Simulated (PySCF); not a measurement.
# (CH3)3CCF2CH3: NMR shifts and electronic excitations in gas and solvents, part 2 of 2

PySCF 2.14.0. Atoms count from 0. The steps go on from the part before.

## Step 7: Ultraviolet spectrum: CAM-B3LYP/def2-SVPD

What the job is given:

```
{"job": {"kind": "uv", "xc": "CAM-B3LYP", "basis": "def2-SVPD", "dynamic": true, "nstates": 6, "ntriplets": 0}, "charge": 0, "multiplicity": 1}
C     -1.825712    -0.800056     0.874068
C     -0.670744    -0.163508     0.094703
C     -0.964038     1.319560    -0.135974
C     -0.494920    -0.885520    -1.241987
C      0.610708    -0.315451     0.937236
C      1.893299     0.243134     0.372932
F      0.399623     0.265305     2.156480
F      0.807902    -1.644405     1.189176
H     -1.630580    -1.863496     1.070342
H     -1.975367    -0.296337     1.839147
H     -2.757708    -0.720933     0.294694
H     -0.199680     1.799966    -0.765404
H     -1.930555     1.432744    -0.649767
H     -1.020514     1.864163     0.817763
H     -0.213637    -1.937511    -1.088432
H      0.272306    -0.409794    -1.871563
H     -1.440629    -0.865025    -1.804153
H      2.692811     0.061566     1.103690
H      1.809765     1.323368     0.201752
H      2.155559    -0.255063    -0.568515
```

Level: TDDFT CAM-B3LYP/def2-SVPD, vertical, gas phase, core orbitals frozen in the response.

Standard output:

```text
coarse grid: 16128 points
cycle   1  E = -434.9111678622  dE =  8.634e-01  |g| = 7.358e-01  |ddm| = 1.102e+01
cycle   2  E = -434.8909244208  dE =  2.024e-02  |g| = 8.811e-01  |ddm| = 2.621e+00
cycle   3  E = -435.0154651376  dE = -1.245e-01  |g| = 6.815e-02  |ddm| = 1.360e+00
cycle   4  E = -435.0162385187  dE = -7.734e-04  |g| = 3.033e-02  |ddm| = 2.187e-01
cycle   5  E = -435.0164470484  dE = -2.085e-04  |g| = 4.770e-03  |ddm| = 1.072e-01
cycle   6  E = -435.0164525319  dE = -5.483e-06  |g| = 1.226e-03  |ddm| = 1.761e-02
final grid: 154920 points
cycle   7  E = -435.0920788108  dE = -5.719e-05  |g| = 5.379e-03  |ddm| = 2.804e-01
cycle   8  E = -435.0920779150  dE =  8.959e-07  |g| = 6.131e-03  |ddm| = 4.289e-02
cycle   9  E = -435.0920848825  dE = -6.968e-06  |g| = 4.896e-04  |ddm| = 1.068e-02
cycle  10  E = -435.0920849193  dE = -3.679e-08  |g| = 2.366e-04  |ddm| = 1.655e-03
cycle  11  E = -435.0920849319  dE = -1.253e-08  |g| = 3.025e-05  |ddm| = 9.564e-04
cycle  12  E = -435.0920849321  dE = -2.350e-10  |g| = 1.069e-05  |ddm| = 1.283e-04
converged SCF energy = -435.0920849321

Static polarisability (au): isotropic 74.564, principal 72.613 72.801 78.277

Singlet excitations
state   eV       nm        f      main configurations
  1   8.9715    138.2   0.01083   H->L 0.95
  2   9.3955    132.0   0.06331   H-1->L 0.88
  3   9.4052    131.8   0.06935   H-2->L 0.89
  4   9.7815    126.8   0.16178   H->L+1 0.91
  5   9.8977    125.3   0.00605   H->L+2 0.48, H-3->L 0.32
  6   9.9803    124.2   0.00354   H->L+2 0.35, H-3->L 0.35
```

Run time: 74 s. Hardware: 1 thread of Intel Xeon Platinum 8488C, shared host; peak memory 1.2 GiB.

The orbitals next to the gap, with their largest atomic shares:

| orbital | eV | atoms |
| --- | --- | --- |
| HOMO−3 | -11.74 | C3 16 %, C2 16 %, C0 16 % |
| HOMO−2 | -11.01 | C1 21 %, C3 19 %, C2 19 % |
| HOMO−1 | -10.98 | C1 22 %, C0 21 %, C2 12 % |
| HOMO | -10.44 | C1 19 %, C4 19 %, F7 11 % |
| LUMO | 1.22 | C2 11 %, C3 11 %, C5 11 % |
| LUMO+1 | 1.94 | C5 18 %, H17 11 %, H10 9 % |
| LUMO+2 | 2.13 | C2 13 %, C3 13 %, H13 10 % |

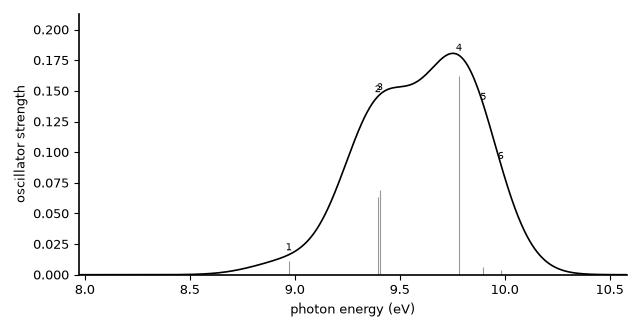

Absorption spectrum from the 6 singlet states computed; above the last one it falls off for lack of states. Lines are broadened to a width of 0.40 eV (Gaussian).

Ground-state properties from the same run:

| property | computed |
| --- | --- |
| dipole moment (D) | 2.26 |
| polarisability (Å³) | 11.05 |
| HOMO–LUMO gap (eV) | 11.66 |
| −ε(HOMO) (eV) | 10.44 |
| C6 with itself (au) | 2678 |

## Step 8: Excited states and response: CAM-B3LYP/def2-SVPD in acetone

The job, as its differences from that of step 7:

```diff
@@ -1,2 +1,2 @@
-{"job": {"kind": "uv", "xc": "CAM-B3LYP", "basis": "def2-SVPD", "dynamic": true, "nstates": 6, "ntriplets": 0}, "charge": 0, "multiplicity": 1}
+{"job": {"kind": "uv", "xc": "CAM-B3LYP", "basis": "def2-SVPD", "solvent": "acetone", "nstates": 6, "ntriplets": 0}, "charge": 0, "multiplicity": 1}
 C     -1.825712    -0.800056     0.874068
```

Level: TDDFT CAM-B3LYP/def2-SVPD, vertical, IEF-PCM acetone (non-equilibrium linear response), core orbitals frozen in the response.

Standard output:

```text
coarse grid: 16128 points
cycle   1  E = -434.9193973838  dE =  8.558e-01  |g| = 7.288e-01  |ddm| = 1.103e+01
cycle   2  E = -434.9026734300  dE =  1.672e-02  |g| = 8.571e-01  |ddm| = 2.601e+00
cycle   3  E = -435.0208480763  dE = -1.182e-01  |g| = 6.405e-02  |ddm| = 1.355e+00
cycle   4  E = -435.0215164295  dE = -6.684e-04  |g| = 3.010e-02  |ddm| = 2.039e-01
cycle   5  E = -435.0217176359  dE = -2.012e-04  |g| = 3.687e-03  |ddm| = 9.969e-02
cycle   6  E = -435.0217208503  dE = -3.214e-06  |g| = 9.848e-04  |ddm| = 1.519e-02
final grid: 154920 points
cycle   7  E = -435.0973052053  dE = -5.736e-05  |g| = 5.333e-03  |ddm| = 2.806e-01
cycle   8  E = -435.0973046094  dE =  5.959e-07  |g| = 5.995e-03  |ddm| = 4.338e-02
cycle   9  E = -435.0973112005  dE = -6.591e-06  |g| = 4.763e-04  |ddm| = 1.045e-02
cycle  10  E = -435.0973112355  dE = -3.502e-08  |g| = 2.361e-04  |ddm| = 1.667e-03
cycle  11  E = -435.0973112482  dE = -1.270e-08  |g| = 2.381e-05  |ddm| = 9.966e-04
cycle  12  E = -435.0973112483  dE = -1.558e-10  |g| = 1.052e-05  |ddm| = 1.100e-04
converged SCF energy = -435.0973112483

Static polarisability (au): isotropic 98.395, principal 96.856 97.749 100.580

Singlet excitations
state   eV       nm        f      main configurations
  1   9.0117    137.6   0.01483   H->L 0.95
  2   9.4034    131.9   0.08149   H-1->L 0.88
  3   9.4197    131.6   0.11045   H-2->L 0.89
  4   9.8704    125.6   0.26438   H->L+1 0.83
  5   9.8756    125.5   0.01177   H->L+3 0.57, H-3->L 0.23
  6   9.9238    124.9   0.02908   H->L+2 0.83
```

Wall time 62 s (1 thread of Intel Xeon Platinum 8488C, shared host); peak memory 1.4 GiB.

In short: HOMO -10.33 eV, LUMO 1.41 eV; lowest singlet 9.01 eV.

## Step 9: Ultraviolet spectrum: CAM-B3LYP/def2-SVPD in chloroform

The job, as its differences from that of step 8:

```diff
@@ -1,2 +1,2 @@
-{"job": {"kind": "uv", "xc": "CAM-B3LYP", "basis": "def2-SVPD", "solvent": "acetone", "nstates": 6, "ntriplets": 0}, "charge": 0, "multiplicity": 1}
+{"job": {"kind": "uv", "xc": "CAM-B3LYP", "basis": "def2-SVPD", "solvent": "chloroform", "nstates": 6, "ntriplets": 0}, "charge": 0, "multiplicity": 1}
 C     -1.825712    -0.800056     0.874068
```

Level: TDDFT CAM-B3LYP/def2-SVPD, vertical, IEF-PCM chloroform (non-equilibrium linear response), core orbitals frozen in the response.

Standard output:

```text
coarse grid: 16128 points
cycle   1  E = -434.9175156888  dE =  8.575e-01  |g| = 7.302e-01  |ddm| = 1.103e+01
cycle   2  E = -434.8999759617  dE =  1.754e-02  |g| = 8.623e-01  |ddm| = 2.602e+00
cycle   3  E = -435.0194973648  dE = -1.195e-01  |g| = 6.476e-02  |ddm| = 1.353e+00
cycle   4  E = -435.0201827553  dE = -6.854e-04  |g| = 3.019e-02  |ddm| = 2.075e-01
cycle   5  E = -435.0203865255  dE = -2.038e-04  |g| = 3.911e-03  |ddm| = 1.014e-01
cycle   6  E = -435.0203901442  dE = -3.619e-06  |g| = 1.048e-03  |ddm| = 1.580e-02
final grid: 154920 points
cycle   7  E = -435.0959866571  dE = -5.735e-05  |g| = 5.333e-03  |ddm| = 2.807e-01
cycle   8  E = -435.0959859838  dE =  6.733e-07  |g| = 6.017e-03  |ddm| = 4.324e-02
cycle   9  E = -435.0959926433  dE = -6.659e-06  |g| = 4.773e-04  |ddm| = 1.050e-02
cycle  10  E = -435.0959926781  dE = -3.486e-08  |g| = 2.357e-04  |ddm| = 1.648e-03
cycle  11  E = -435.0959926907  dE = -1.259e-08  |g| = 2.508e-05  |ddm| = 9.775e-04
cycle  12  E = -435.0959926909  dE = -1.675e-10  |g| = 1.047e-05  |ddm| = 1.134e-04
converged SCF energy = -435.0959926909

Static polarisability (au): isotropic 91.362, principal 89.591 90.155 94.340

Singlet excitations
state   eV       nm        f      main configurations
  1   9.0062    137.7   0.01740   H->L 0.95
  2   9.3977    131.9   0.08762   H-1->L 0.88
  3   9.4109    131.7   0.11149   H-2->L 0.89
  4   9.8454    125.9   0.25497   H->L+1 0.88
  5   9.8789    125.5   0.00912   H->L+2 0.47, H-3->L 0.32
  6   9.9326    124.8   0.05703   H->L+3 0.85
```

Run time: 61 s. Hardware: 1 thread of Intel Xeon Platinum 8488C, shared host; peak memory 1.3 GiB.

Key values: HOMO -10.35 eV, LUMO 1.38 eV; lowest singlet 9.01 eV.

## Step 10: Comparing the runs: NMR shifts

Shifts (ppm), means over like atoms, with basis size and wall time (the measured row can stand on another reference than the computed rows):

| run | C4 | C1 | C0 | C5 | H17 | H8 | F6 | functions | time |
| --- | --- | --- | --- | --- | --- | --- | --- | --- | --- |
| PBE0/pcSseg-1 in acetone | 130.6 | 39.7 | 25.6 | 20.6 | 1.62 | 1.02 | -126.6 | 196 | 33 s |
| PBE0/pcSseg-1 in chloroform | 129.9 | 39.3 | 25.5 | 20.4 | 1.58 | 1.01 | -126.4 | 196 | 31 s |
| WP04/pcSseg-1 in chloroform | 136.2 | 44.4 | 25.8 | 22.2 | 1.64 | 1.05 | -124.8 | 196 | 30 s |
| wB97X-D/pcSseg-1 in chloroform | 130.1 | 39.5 | 25.8 | 21.4 | 1.60 | 1.02 | -119.9 | 196 | 39 s |
| measured | – | – | – | – | – | – | -102.2 | – | – |

Measured: G. Saielli, R. Bini, A. Bagno, Computational 19F NMR. 2. Organic compounds, RSC Adv. 2014, ESI (exp. from Berger-Braun-Kalinowski 1994 and Everett 1995).

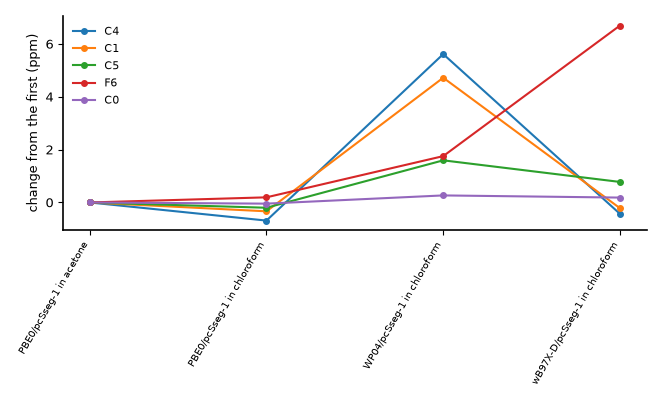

How five of the tabulated atoms move from run to run.

## Step 11: Side by side: electronic excitations

Excitations and ground-state properties, with basis size and wall time:

| run | lowest singlet (eV) | brightest (eV) | f | gap (eV) | α (Å³) | μ (D) | functions | time |
| --- | --- | --- | --- | --- | --- | --- | --- | --- |
| CAM-B3LYP/def2-SVPD | 8.97 | 9.78 | 0.162 | 11.66 | 11.05 | 2.26 | 262 | 74 s |
| CAM-B3LYP/def2-SVPD in acetone | 9.01 | 9.87 | 0.264 | 11.75 | 14.58 | 3.01 | 262 | 62 s |
| CAM-B3LYP/def2-SVPD in chloroform | 9.01 | 9.85 | 0.255 | 11.73 | 13.54 | 2.79 | 262 | 61 s |

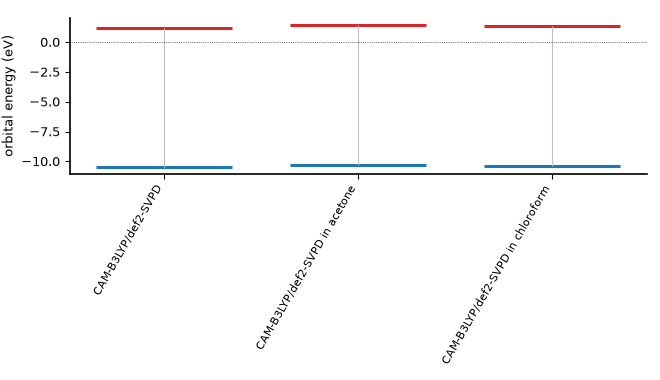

HOMO (blue) and LUMO (red) run by run.

The continuum's effect on the ground state:

| solvent | ε | polarisation energy (Eh) | μ (D) |
| --- | --- | --- | --- |
| chloroform | 4.71 | -0.0044 | 2.79 |
| acetone | 20.49 | -0.0061 | 3.01 |

## Step 12: Results

The summary covers parts 1 to 2.

| quantity | value |
| --- | --- |
| point group | Cs |
| rotational constants (main isotopes) | 2.46, 1.76, 1.76 GHz |
| 13C shifts against TMS (PBE0/pcSseg-1, acetone, means over atoms taken as alike) | 130.6, 39.7, 25.6, 20.6 ppm |
| 1H shifts against TMS (PBE0/pcSseg-1, acetone, means over atoms taken as alike) | 1.62, 1.02 ppm |
| 19F shifts against CFCl3 (PBE0/pcSseg-1, acetone, means over atoms taken as alike) | -126.6 ppm |
| measured, and computed on the same scale | F6 δ -102.2, -126.6 ppm |
| lowest singlet (CAM-B3LYP/def2-SVPD) | 8.97 eV (138 nm), f = 0.011 |
| brightest single state of those computed | state 4, 9.78 eV, f = 0.162 |
| range of the shift of C4 (PBE0/pcSseg-1 runs) | 129.9 to 130.6 ppm |
| range of the lowest singlet | 8.97 to 9.01 eV |

**Reading.** Relaxing lowered the energy by 0.047 eV in 3 steps; the close pair that moved most is C2–H12, from 1.087 to 1.100 Å. At PBE0/pcSseg-1: The widest tensor belongs to F6, F7: span 151 ppm, with a paramagnetic part of -170 ppm. The one measured 19F shift is missed by -24.4 ppm (computed less measured, unscaled). Vibration and temperature are missing from the calculation, and it holds one conformer, so part of the miss against the measured shifts is not the functional's. The first singlet state (HOMO→LUMO 0.95) lies at 8.97 eV and is weak; of the 6 states computed, the strongest absorption comes from state 4 at 9.78 eV. At one level, PBE0/pcSseg-1: In ppm, C4 moves most: its shift spreads over 0.7 ppm, from 129.9 (PBE0/pcSseg-1 in chloroform) to 130.6 (PBE0/pcSseg-1 in acetone). Part of that comes from the computed reference. The lowest singlet runs from 8.97 eV (CAM-B3LYP/def2-SVPD) to 9.01 eV (CAM-B3LYP/def2-SVPD in acetone), while the orbital gap spans 11.66 to 11.75 eV. The lowest state need not be the same one in every run. The continuum holds electrostatics alone: no hydrogen bonds to the solvent, and the gas-phase geometry is kept.
